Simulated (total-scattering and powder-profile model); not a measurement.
# G(r) of Co₇Mo₆ with X-rays and with neutrons

Co₇Mo₆ in the trigonal space group R3̄m; a = 4.762 Å and c = 25.615 Å. Both functions were computed from this structure, cut at Q = 18 Å⁻¹.

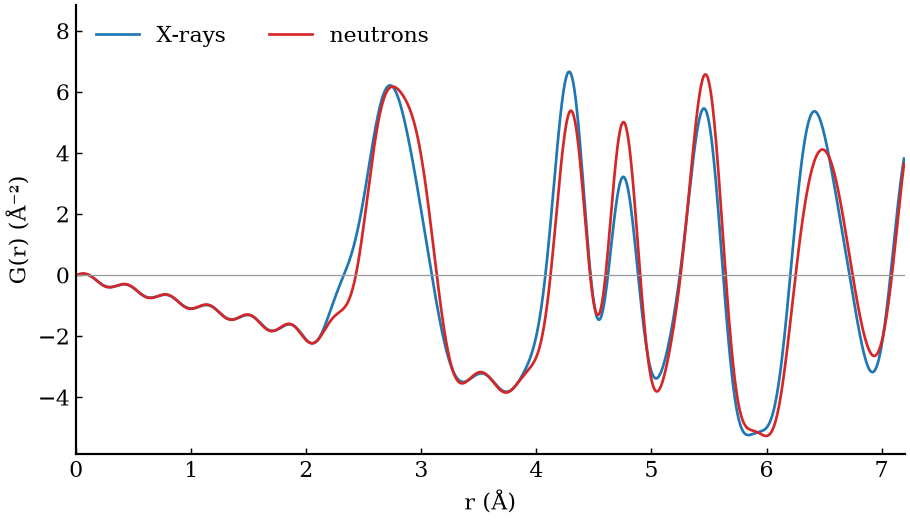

Every pair of atoms contributes at the same distance to both curves, but not with the same weight, since it counts by the product of what both atoms scatter. Mo–Mo pairs, nearest at 2.47 Å, have a weight of 1.53 with X-rays and 2.29 with neutrons (1 would be a pair of average scatterers). X-rays weigh atoms by their electrons (Mo 42 and Co 27), neutrons by nuclear scattering lengths (Mo 6.7 fm and Co 2.5 fm).
